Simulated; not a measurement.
**A Fermi-surface study of Ti$_{3}$O (space group P-31c, No. 163)**

The calculation's input:

```yaml
crystal:
  lattice:
    - [5.15, 0.0, 0.0]
    - [-2.575, 4.46003083, 0.0]
    - [0.0, 0.0, 9.56]
  atoms:
    - { symbol: Ti, position: [0.3331, 0.9999, 0.118] }
    - { symbol: Ti, position: [0.0001, 0.3332, 0.118] }
    - { symbol: Ti, position: [0.6668, 0.6669, 0.118] }
    - { symbol: Ti, position: [0.0001, 0.6669, 0.382] }
    - { symbol: Ti, position: [0.6668, 0.9999, 0.382] }
    - { symbol: Ti, position: [0.3331, 0.3332, 0.382] }
    - { symbol: Ti, position: [0.6669, 0.0001, 0.882] }
    - { symbol: Ti, position: [0.9999, 0.6668, 0.882] }
    - { symbol: Ti, position: [0.3332, 0.3331, 0.882] }
    - { symbol: Ti, position: [0.9999, 0.3331, 0.618] }
    - { symbol: Ti, position: [0.3332, 0.0001, 0.618] }
    - { symbol: Ti, position: [0.6669, 0.6668, 0.618] }
    - { symbol: O, position: [0.66666667, 0.33333333, 0.25] }
    - { symbol: O, position: [0.33333333, 0.66666667, 0.75] }
    - { symbol: O, position: [0.0, 0.0, 0.25] }
    - { symbol: O, position: [0.0, 0.0, 0.75] }
basis:
  ecutwfc: 420
kpoints:
  mp_grid: { grid: [12, 12, 4] }
hamiltonian:
  xc: pbe
  pseudopotentials: { kind: paw }
scf:
  occupations: { method: gaussian, width: 0.05 }
output:
  forces: true
  eigenvalues: true
  eigenstates:
    nscf_kmesh: { grid: [24, 24, 12] }
    top_band: c6
    de_dk: true
    localisation: true
  stress: true
checkpoint:
  write: ck
  compress: false
  write_wavefunctions: false
  write_every: 100000
```

Launched as:

```sh
dft run input.yaml --threads 4 --pin off --max-ram 9216MiB --backend cpu --events-out ev --progress --plain --runs-dir out
```

All numbers here come from DFT PBE, scalar-relativistic, plane waves, PAW; levels and slopes on a dense k mesh at the converged density. No spin polarisation. Mesh 24×24×12, interpolated with the band slopes. Unrelaxed database geometry (largest force 0.4 eV/Å).

### 1. The sheets

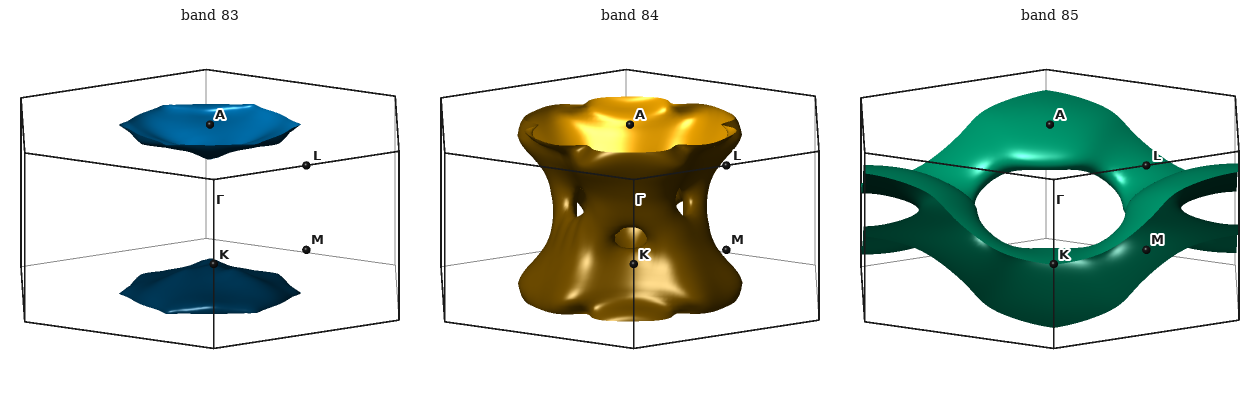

The figure shows the computed Fermi surface of this crystal. Each panel holds one band. The brighter face of a sheet looks towards empty states.

Describe the Fermi surface sheet by sheet.

Answer. Three bands cross the Fermi level.

Band 83: one hole pocket centred at A (3.0 % of the zone).
Band 84: one open hole tube parallel to Γ–A.
Band 85: an open sheet between a empty part that runs through the repeated zones in all directions and a filled one that does so in two.
A pocket cut by a face of the zone is counted once with the part on the opposite face.
The shape of the surface of band 84 changes its kind within 0.03 eV of this level, so small parts may appear, vanish, join or separate.

### 2. Weight on the atoms

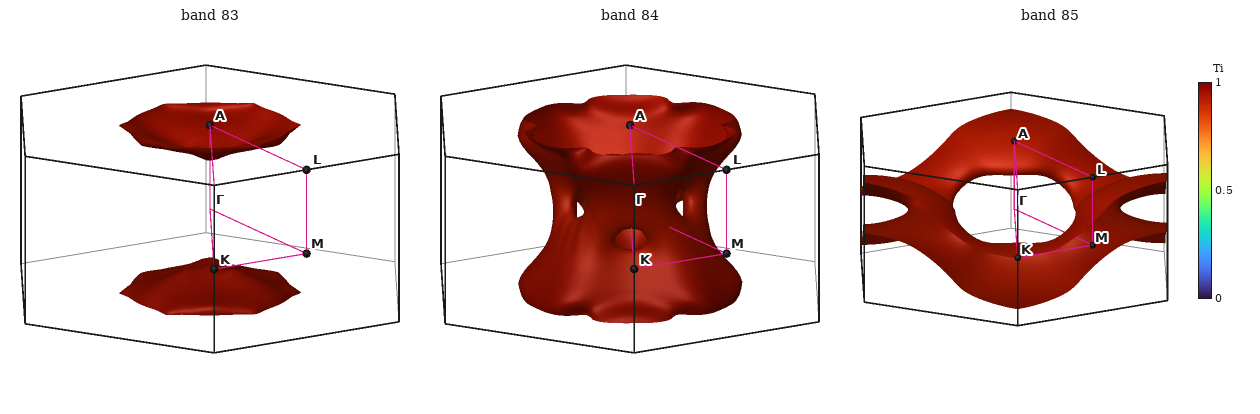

Fermi surface of this crystal, coloured by the weight of the states on Ti (Voronoi cells).

How much Ti character do the sheets have, and what else?

Answer. Band 83: Ti (95 %). Band 84: Ti (94 %). Band 85: Ti (93 %).

### 3. Speeds

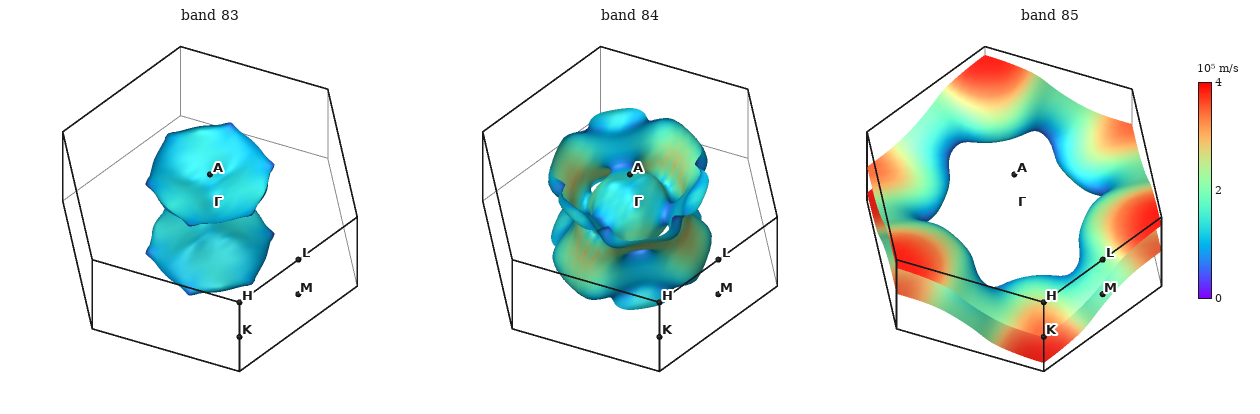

Fermi surface of this crystal, coloured by the Fermi speed.

Give the range and mean of the Fermi speed for each band.

Answer. Band 83: 0.90 to 1.4 × 10⁵ m/s over most of the sheet, 1.2 × 10⁵ m/s on average over states. Band 84: 0.85 to 2.5 × 10⁵ m/s over most of the sheet, 1.3 × 10⁵ m/s on average over states. Band 85: 0.81 to 3.8 × 10⁵ m/s over most of the sheet, 1.8 × 10⁵ m/s on average over states.

No Hubbard term was used and no spin, so a compound that is really a magnetic or Mott insulator can come out metallic. A magnetic state wasn't tried and may lie lower. Necks and pockets thinner than about two mesh steps aren't resolved, so separate pockets may in truth be joined.

The run (self-consistency and the dense mesh) took 7.4 min on 4 threads of Arm Neoverse N1, with other jobs on the host, peak memory 5.2 GiB.
